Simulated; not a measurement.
# Structure of CaPbO₃

CaPbO₃ (space group Pnma, No. 62); a = 5.903 Å, b = 8.167 Å and c = 5.658 Å. The picture shows the structure after relaxing cell and atoms with PBEsol.

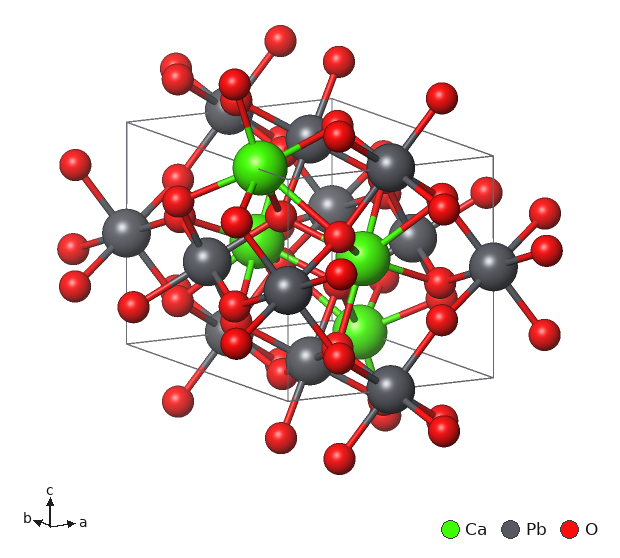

The frame is the conventional cell. Atoms beyond the cell are drawn where they complete the neighbours of those inside.

Each Ca has six O neighbours, four at 2.32–2.38 Å and two at 2.64 Å. Each Pb has six O neighbours, 2.17–2.20 Å away, at the corners of an octahedron. The PbO₆ octahedra share corners with one another. Each O is bound to two Ca and two Pb. Taken together, the bonds run through the whole crystal in three dimensions.

The conventional cell holds 4 formula units in 272.8 Å³, which makes a density of 7.19 g/cm³. Whether CaPbO₃ takes this structure at room conditions isn't tested here.

The run (cell relaxation, PBEsol, CaPbO3, 20 atoms, k-mesh 5×4×5, cutoff 420 eV) took 3.1 min on 2 threads of Arm Neoverse V2, shared host.
